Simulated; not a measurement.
# Majority and minority states of NaVF₃

NaVF₃ in the cubic space group Pm3̄m; a = 4.168 Å. An r²SCAN+U calculation by the program (a plane-wave cutoff of 500 eV and 8 × 8 × 8 k-points); the density of states was taken on 10 × 10 × 10 k-points. An effective U acts on V d (1.6 eV). Moments: V 2.3 μB, on a single atom of the cell; whether another order lies lower isn't shown here. The curves are smoothed (Gaussian, σ = 0.1 eV).

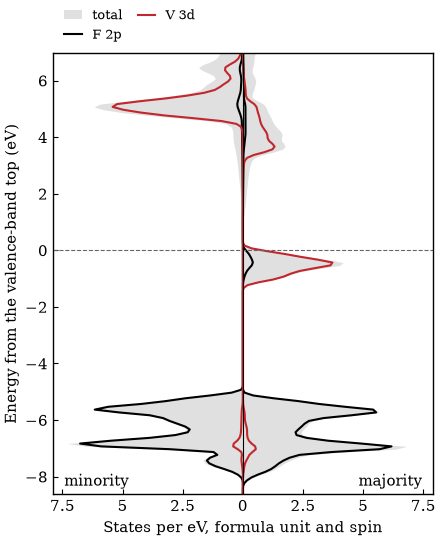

The net spin moment, the surplus of filled majority states, is 3.00 μB per formula unit. The gap is 1.0 eV wide, both spins counted. Averaged over filled and empty states, the V 3d states of the two spins are centred at 0.4 and 4.4 eV, an exchange splitting of 4.0 eV, to which U adds.

Whether NaVF₃ takes this structure at room conditions isn't tested here.

Measured cost: 13 s on 4 threads of AMD EPYC 9R14 (Zen 4), shared host (SCF, bands and DOS, r2SCAN+U, spin-polarised, NaVF3, 5 atoms, k-mesh 8×8×8, cutoff 500 eV, dense mesh 10×10×10).
